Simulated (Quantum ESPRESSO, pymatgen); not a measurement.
# Which functional reproduces the cell of LiTaO3?, part 2 of 2

A determination of LiTaO3 (doi:10.1107/S010876819600777X, 1997; from the Crystallography Open Database) has the symmetry R3c by its coordinates and, in the standard setting, a = 5.1540 Å, c = 13.7830 Å, at 293 K. Of 1 other database entry left by a screen for date, conditions and known doubts (one for each paper, copies merged, outliers from papers on other subjects dropped), 1 agrees within 0.3 % on the edges; its volume differs by less than 0.1 %. The calculations give a static lattice, without the thermal and zero-point expansion that the measured cell holds, so a cell somewhat smaller than measured can be the better one. The base settings aren't converged: a higher cutoff moves the PBE volume by +0.5 %. How near does each level of theory come, and at what cost?

Plane-wave DFT relaxations.

So far, conv a (Å): step 2 (PBE, the base run (Quantum ESPRESSO, GBRV 1.5 ultrasoft)) 5.18; step 3 (PBEsol) 5.13; step 4 (LDA) 5.07.

### 5. vdW-DF-cx

Level of this step: DFT, vdW-DF-cx, plane waves, GBRV 1.5 ultrasoft potentials, scalar-relativistic, no spin, cell and ions relaxed at zero pressure, no thermal or zero-point expansion (Quantum ESPRESSO).

vdW-DF-cx is a nonlocal functional that holds dispersion in the density itself; it runs on the PBE potentials.

pw.in

```
&control
  calculation = 'vc-relax'
  pseudo_dir = './'
  outdir = './tmp'
  disk_io = 'none'
  tstress = .true.
  tprnfor = .true.
  forc_conv_thr = 3.89e-04
  etot_conv_thr = 1.0e-4
  nstep = 60
/
&system
  ibrav = 0
  nat = 10
  ntyp = 3
  ecutwfc = 40
  ecutrho = 240
  occupations = 'smearing'
  smearing = 'fd'
  degauss = 0.00367
  input_dft = 'vdw-df-cx'
/
&electrons
  conv_thr = 5.0e-08
  mixing_beta = 0.4
  electron_maxstep = 120
/
&ions
/
&cell
  press_conv_thr = 0.15
/
ATOMIC_SPECIES
  Li 6.940 li_pbe_v1.4.uspp.F.UPF
  Ta 180.948 ta_pbe_v1.uspp.F.UPF
  O 15.999 o_pbe_v1.2.uspp.F.UPF
CELL_PARAMETERS angstrom
  2.57700000 1.48783164 4.59433333
  -2.57700000 1.48783164 4.59433333
  0.00000000 -2.97566329 4.59433333
ATOMIC_POSITIONS crystal
  Li 0.28080000 0.28080000 0.28080000
  Li 0.78080000 0.78080000 0.78080000
  Ta 0.00090000 0.00090000 0.00090000
  Ta 0.50090000 0.50090000 0.50090000
  O 0.11927000 0.36370000 0.72643000
  O 0.72643000 0.11927000 0.36370000
  O 0.36370000 0.72643000 0.11927000
  O 0.22643000 0.86370000 0.61927000
  O 0.86370000 0.61927000 0.22643000
  O 0.61927000 0.22643000 0.86370000
K_POINTS automatic
  6 6 6 0 0 0
```

Run with:

```
$ OMP_NUM_THREADS=1 mpirun -n 4 pw.x -nk 4 -in pw.in > pw.x.log
```

Output:

```text
[banner, memory and clock lines left out]
Program PWSCF v.7.5 starts

          URL

     IMPORTANT: XC functional enforced from input :
     Exchange-correlation= VDW-DF-CX
                           (   1   4  27   0   1   0   0)
     Any further DFT definition will be discarded
     Please, verify this is what you really want

     Message from routine setup:
     using ibrav=0 with symmetry is DISCOURAGED, use correct ibrav instead

[...]
0.00000000  -0.00000000   0.00000052            0.00       -0.00        0.08

     Message from routine punch:
     Nothing written, as per user request (disk_io='none')

     [... timings left out ...]
Note: The following floating-point exceptions are signalling: IEEE_UNDERFLOW_FLAG
Note: The following floating-point exceptions are signalling: IEEE_UNDERFLOW_FLAG
Note: The following floating-point exceptions are signalling: IEEE_UNDERFLOW_FLAG
Note: The following floating-point exceptions are signalling: IEEE_UNDERFLOW_FLAG
[key lines of the parts left out:]
!    total energy              =    -507.20272505 Ry
the Fermi energy is    10.0038 ev
convergence has been achieved in  12 iterations
```

It took 15 min on 4 MPI ranks of Arm Neoverse N1, shared host; peak memory 0.91 GiB.

Conventional cell: a = 5.1511 Å (-0.06 %), c = 13.7880 Å (+0.04 %); volume 10.561 Å³ an atom.

vdW-DF-cx: volume error -0.1 %, against +2.0 % for PBE; the edges move by 0.83 % at most.

### 6. PBE, fixed cell

Holding the measured cell shows how hard the functional pushes on it, and relaxing the atoms shows whether the given positions are at rest.

Changes to pw.in since step 5:

```diff
@@ -1,3 +1,3 @@
 &control
-  calculation = 'vc-relax'
+  calculation = 'relax'
   pseudo_dir = './'
@@ -20,3 +20,2 @@
   degauss = 0.00367
-  input_dft = 'vdw-df-cx'
 /
@@ -28,5 +27,2 @@
 &ions
-/
-&cell
-  press_conv_thr = 0.15
 /
```

Output:

```text
[banner, memory and clock lines left out]
Program PWSCF v.7.5 starts

          URL

     Message from routine setup:
     using ibrav=0 with symmetry is DISCOURAGED, use correct ibrav instead

     G-vector sticks info

     bravais-lattice index     =            0
     lattice parameter (alat)  =      10.3440  a.u.
     unit-cell volume          =     713.2447 (a.u.)^3
     number of atoms/cell      =           10
[...]
End of BFGS Geometry Optimization

     Final energy             =    -507.6175080158 Ry

     File ./tmp/pwscf.bfgs deleted, as requested
Begin final coordinates

ATOMIC_POSITIONS (crystal)
[...]
O                0.8688633889        0.6144809530        0.2258689638
O                0.6144809530        0.2258689638        0.8688633889
End final coordinates

     Message from routine punch:
     Nothing written, as per user request (disk_io='none')

     [... timings left out ...]
[key lines of the parts left out:]
!    total energy              =    -507.61750802 Ry
the Fermi energy is    10.1062 ev
convergence has been achieved in   5 iterations
```

Wall time 7.9 min (4 MPI ranks); peak memory 0.7 GiB.

Fixed cell: the pressure is +2.8 GPa, so this level wants a larger cell; atoms move by 0.026 Å at most.

### 7. rev-vdW-DF2

rev-vdW-DF2 pairs the second vdW-DF kernel with a softer exchange; it runs on the PBE potentials.

Changes to pw.in since step 6:

```diff
@@ -1,3 +1,3 @@
 &control
-  calculation = 'relax'
+  calculation = 'vc-relax'
   pseudo_dir = './'
@@ -20,2 +20,3 @@
   degauss = 0.00367
+  input_dft = 'vdw-df2-b86r'
 /
@@ -27,2 +28,5 @@
 &ions
+/
+&cell
+  press_conv_thr = 0.15
 /
```

Output:

```text
[banner, memory and clock lines left out]
Program PWSCF v.7.5 starts

          URL

     IMPORTANT: XC functional enforced from input :
     Exchange-correlation= VDW-DF2-B86R
                           (   1   4  26   0   2   0   0)
     Any further DFT definition will be discarded
     Please, verify this is what you really want

     Message from routine setup:
     using ibrav=0 with symmetry is DISCOURAGED, use correct ibrav instead

[...]
-0.00000000  -0.00000000   0.00000202           -0.00       -0.00        0.30

     Message from routine punch:
     Nothing written, as per user request (disk_io='none')

     [... timings left out ...]
Note: The following floating-point exceptions are signalling: IEEE_UNDERFLOW_FLAG
Note: The following floating-point exceptions are signalling: IEEE_UNDERFLOW_FLAG
Note: The following floating-point exceptions are signalling: IEEE_UNDERFLOW_FLAG
Note: The following floating-point exceptions are signalling: IEEE_UNDERFLOW_FLAG
[key lines of the parts left out:]
!    total energy              =    -507.85501194 Ry
the Fermi energy is     9.8453 ev
convergence has been achieved in  12 iterations
```

Run time: 15 min. Hardware: 4 MPI ranks; peak memory 0.91 GiB.

Conventional cell: a = 5.1522 Å (-0.03 %), c = 13.8366 Å (+0.39 %); volume 10.603 Å³ an atom.

rev-vdW-DF2: volume error +0.3 %, against +2.0 % for PBE; the edges move by 0.60 % at most.

### 8. PBE-D3(BJ)

Semilocal functionals miss long-range dispersion, so an attractive term is added, which should shrink the cell.

Changes to pw.in since step 7:

```diff
@@ -20,3 +20,5 @@
   degauss = 0.00367
-  input_dft = 'vdw-df2-b86r'
+  vdw_corr = 'dft-d3'
+  dftd3_version = 4
+  dftd3_threebody = .false.
 /
```

Output:

```text
[banner, memory and clock lines left out]
Program PWSCF v.7.5 starts

          URL

     Message from routine setup:
     using ibrav=0 with symmetry is DISCOURAGED, use correct ibrav instead

     G-vector sticks info

     bravais-lattice index     =            0
     lattice parameter (alat)  =      10.3440  a.u.
     unit-cell volume          =     713.2447 (a.u.)^3
     number of atoms/cell      =           10
[...]
0.00000000  -0.00000000   0.00000119            0.00       -0.00        0.17

     Message from routine punch:
     Nothing written, as per user request (disk_io='none')

     [... timings left out ...]
Note: The following floating-point exceptions are signalling: IEEE_UNDERFLOW_FLAG
Note: The following floating-point exceptions are signalling: IEEE_UNDERFLOW_FLAG
Note: The following floating-point exceptions are signalling: IEEE_UNDERFLOW_FLAG
Note: The following floating-point exceptions are signalling: IEEE_UNDERFLOW_FLAG
[key lines of the parts left out:]
!    total energy              =    -507.77989384 Ry
the Fermi energy is    10.2135 ev
convergence has been achieved in  12 iterations
```

Run time: 12 min. Hardware: 4 MPI ranks; peak memory 0.75 GiB.

Conventional cell: a = 5.1345 Å (-0.38 %), c = 13.8159 Å (+0.24 %); volume 10.514 Å³ an atom.

PBE-D3(BJ): volume error -0.5 %, against +2.0 % for PBE; the edges move by 0.95 % at most.

### 9. Side by side

```csv
run,Δa (%),Δc (%),c/a,ΔV (%),largest atom shift from the start (Å),wall time
PBE,+0.57,+0.87,2.6821,+2.0,0.018,10 min
PBEsol,-0.38,-0.17,2.6801,-0.9,0.026,12 min
LDA,-1.58,-0.92,2.6921,-4.0,0.039,13 min
vdW-DF-cx,-0.06,+0.04,2.6767,-0.1,0.022,15 min
rev-vdW-DF2,-0.03,+0.39,2.6856,+0.3,0.024,15 min
PBE-D3(BJ),-0.38,+0.24,2.6908,-0.5,0.033,12 min
```

The measured c/a is 2.6742. Shifts are changes of fractional coordinates times the final cell. Quantum ESPRESSO times are on 4 MPI ranks of Arm Neoverse N1, shared host.

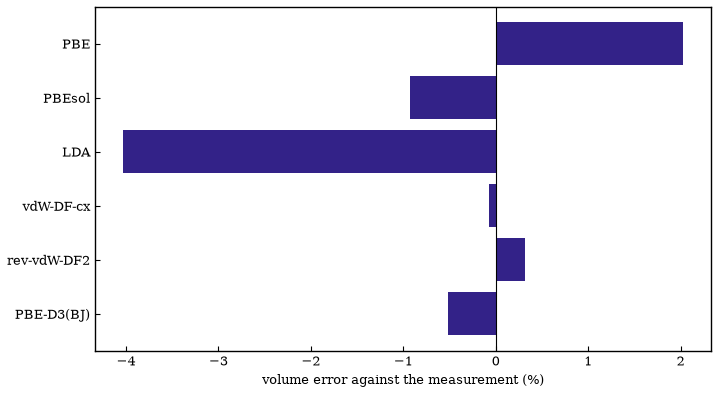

Volume error of each run; bars to the left are cells smaller than measured.

### 10. Summary of results

| Item | Value |
| --- | --- |
| measured volume | 10.569 Å³ an atom |
| range over the levels shown, base settings | -4.0 to +2.0 % |
| a, vdW-DF-cx | 5.1511 Å (measured 5.1540 Å) |
| c, vdW-DF-cx | 13.7880 Å (measured 13.7830 Å) |

In words: Among the levels shown here at base settings, nearest the measured volume is vdW-DF-cx (-0.1 %) and furthest LDA (-4.0 %). Thermal and zero-point motion add to the measured volume, from a few tenths of a percent in stiff or open networks to a few percent in soft salts, soft metals and crystals of the lightest elements, and a static lattice lacks it, so the fair target lies somewhat below the measured value, by an amount that wasn't calculated. The order among levels that lie close together is therefore not settled, and convergence was looked at for the base level at most. LDA and PBE bracket the measured volume, as they mostly do. Dispersion changes the volume by -2.6 points in PBE-D3(BJ). A further PBE run with a higher cutoff moved an edge by 0.18 % and the volume by +0.5 %, so the base settings aren't converged to better than that, and agreement or rank within it isn't safe. No run shown here has spin-orbit coupling, which can matter for elements this heavy. Among the Quantum ESPRESSO levels shown, wall times run from 10 min (PBE) to 15 min (rev-vdW-DF2); they depend on the number of relaxation steps and on a shared host as well as on the functional. The series held 9 more runs that this account leaves out, of which 2 used unsound settings on purpose and 1 other didn't finish. A further level at base settings is among them, so «nearest», «furthest» and the ranges hold for the levels shown alone.

[Logs are printed without paths, hosts, clocks, repeated set-up lines and the standing remarks that a program may print on its own settings, such as how far it seeks lower states.]

[Hosts, paths, dates, database ids (printed as entryN), source tags and the programs' standing remarks are cut or masked in the printed files.]

[Quantum ESPRESSO's closing line is left out.]
